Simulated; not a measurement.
# C4N: from a guess to a relaxed structure

The task: take a trial cell of C4N to zero force and stress.

Program: an electronic-structure code. Level of theory: DFT PBE, scalar-relativistic, plane waves, PAW. These are calculated values, not measurements.

## Step 1: Starting point

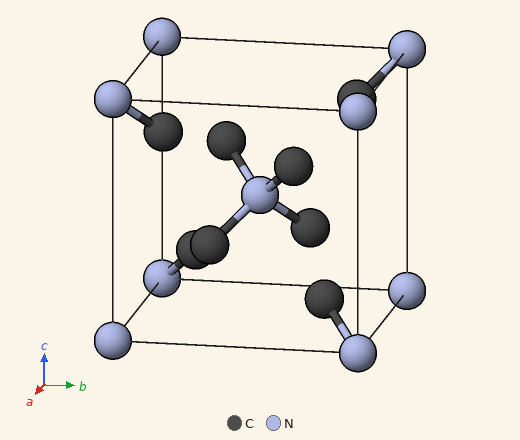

The starting structure, seen slightly off an axis (carbon dark grey, nitrogen light blue). Atoms on the faces are drawn again on the opposite ones. The cell drawn here is the conventional one.

Structure file:

```
C N
1.0
    -2.64149    2.64149    2.64149
     2.64149   -2.64149    2.64149
     2.64149    2.64149   -2.64149
C N
4 1
Direct
  0.00000 0.65750 0.00000
  0.34250 0.34250 0.34250
  0.00000 0.00000 0.65750
  0.65750 0.00000 0.00000
  0.00000 0.00000 0.00000
```

The cell is invented: species swapped into a database cell of SiF4 (I-43m, No. 217), with N on the Si sites and C on the F sites. Lengths come from tabulated atomic sizes and are only a guess.

## Step 2: A first look at the guess

Contents of input.yaml:

```yaml
crystal:
  lattice:
    - [-2.64148623, 2.64148623, 2.64148623]
    - [2.64148623, -2.64148623, 2.64148623]
    - [2.64148623, 2.64148623, -2.64148623]
  atoms:
    - { symbol: C, position: [0.0, 0.65750057, 0.0] }
    - { symbol: C, position: [0.34249943, 0.34249943, 0.34249943] }
    - { symbol: C, position: [0.0, 0.0, 0.65750057] }
    - { symbol: C, position: [0.65750057, 0.0, 0.0] }
    - { symbol: "N", position: [0.0, 0.0, 0.0] }
basis:
  ecutwfc: 420
kpoints:
  mp_grid: { grid: [6, 6, 6] }
hamiltonian:
  xc: pbe
scf:
  occupations: { method: gaussian, width: 0.1 }
  lower_state_search: "off"
output:
  forces: true
  stress: true
  eigenvalues: true
```

The run is started by

```sh
dft run input.yaml --threads 1 --pin off --max-ram 2560MiB --backend cpu --events-out ev --progress --plain --runs-dir out
```

The program printed (excerpt; [...] marks lines left out):

```text
Warning: RAYON_NUM_THREADS=1 ignored (pool sized by the plan → 1); use --threads N
[...]
Pseudopotentials: kind: paw
Pseudopotential: C, paw, valence charge 4, recommended cutoff 420 eV (normal), C.paw
Pseudopotential: N, paw, valence charge 5, recommended cutoff 420 eV (normal), N.paw
Functional definition: PBE
[...]
Crystal: 5 atoms, lattice volume = 73.723 Å³
Basis set: ecut = 420 eV, 1433 PW (Γ), exchange–correlation on 64×64×64 points (8 copies of the dense FFT grid, shifted against one another)
Bands: 16, of which v1, the nominal top of the filled ones, is band 11 counted from 1 (10 counted from 0)
Symmetry: 24 space group operations
Space group: I-43m (ITA 217), of the structure as read, at distance tolerance 4.2e-5 Å
[...]
Entropy (-TS):   -0.024901 eV (-4.980 meV/atom)
Fermi energy:    1.912521 eV
[...]
--- Forces (eV/Å), atoms counted from 1 ---
  atom   1  C      1.14351172    -1.14351172     1.14351172
  atom   2  C     -1.14351172    -1.14351172    -1.14351172
  atom   3  C      1.14351172     1.14351172    -1.14351172
  atom   4  C     -1.14351172     1.14351172     1.14351172
  atom   5  N      0.00000000     0.00000000     0.00000000
[...]
--- Stress (GPa, compression-positive) ---
      -18.443274       0.000000      -0.000000
        0.000000     -18.443274      -0.000000
       -0.000000       0.000000     -18.443274
  P = ⅓ Tr σ = -18.4433 GPa (-184.433 kbar)
--- Band table (eV; the first three rows and the last of 16) ---
  k-point 0: bands = ["-18.0279", "-9.0985", "-9.0985", "-9.0985", "-5.5857", "-2.4408", "-2.4408", "-2.4408", "1.9527", "1.9527", "1.9527", "2.4366", "2.4366", "3.4236", "3.4236", "3.4236"]
[...]
```

Wall time 1.2 s (1 thread of Intel Xeon Platinum 8488C (Sapphire Rapids), shared host); peak memory 0.37 GiB.

Read-out: pressure -18.4 GPa, largest force 1.98 eV/Å, gap on this mesh none (metal). A guess like this is first relaxed loosely on the coarse mesh.

## Step 3: Spin check on a coarse mesh

Contents of input.yaml:

```yaml
crystal:
  lattice:
    - [-2.64148623, 2.64148623, 2.64148623]
    - [2.64148623, -2.64148623, 2.64148623]
    - [2.64148623, 2.64148623, -2.64148623]
  atoms:
    - { symbol: C, position: [0.0, 0.65750057, 0.0], spin: 1.0 }
    - { symbol: C, position: [0.34249943, 0.34249943, 0.34249943], spin: 1.0 }
    - { symbol: C, position: [0.0, 0.0, 0.65750057], spin: 1.0 }
    - { symbol: C, position: [0.65750057, 0.0, 0.0], spin: 1.0 }
    - { symbol: "N", position: [0.0, 0.0, 0.0], spin: 1.0 }
basis:
  ecutwfc: 420
kpoints:
  mp_grid: { grid: [6, 6, 6] }
hamiltonian:
  xc: pbe
scf:
  occupations: { method: gaussian, width: 0.1 }
  lower_state_search: "off"
output:
  forces: true
  stress: true
  eigenvalues: true
  populations: true
magnetization:
  spin_polarized: true
```

The run is started by

```sh
dft run input.yaml --threads 1 --pin off --max-ram 2560MiB --backend cpu --events-out ev --progress --plain --runs-dir out
```

The program printed (excerpt; [...] marks lines left out):

```text
[...]
SCF converged after 19 iterations
Magnetization: 0.2387 μB (10.6193 up, 10.3807 down)
Absolute magnetization: 0.2457 μB (∫|ρ↑−ρ↓|, with the PAW one-centre terms)
Spin contamination: 0.0002 ħ² per cell (⟨S²⟩ above its minimum at these occupations)
[...]
  k-point 0 ↑: bands = ["-18.0425", "-9.1326", "-9.1326", "-9.1326", "-5.6104", "-2.4675", "-2.4675", "-2.4675", "1.9033", "1.9033", "1.9033", "2.3809", "2.3809", "3.3767", "3.3767", "3.3767", "9.6820", "9.6820"]
[...]
--- Löwdin populations: 5 sites ---
  site symbol       q [e]    m [muB]
     0      C      4.0034     0.0607
     1      C      4.0034     0.0607
     2      C      4.0034     0.0607
     3      C      4.0034     0.0607
     4      N      4.8483    -0.0068
  spilling = 0.006571 (of n_electrons = 21.000000)
```

It took 5.6 s on 1 thread of Intel Xeon Platinum 8488C (Sapphire Rapids), shared host; peak memory 0.39 GiB.

Site by site:

```
atom  moment in the atom's sphere (μB)  Löwdin electrons
  C1                              0.03              4.00
  C2                              0.03              4.00
  C3                              0.03              4.00
  C4                              0.03              4.00
  N5                              0.00              4.85
```

The same cell is solved with trial moments on C and N. The largest site moment that stays is 0.03 μB and the cell's total 0.24 μB. The workflow keeps spin only above 0.25 μB on a site, so the next run goes without spin.

(Part 1 of 3 ends here.)
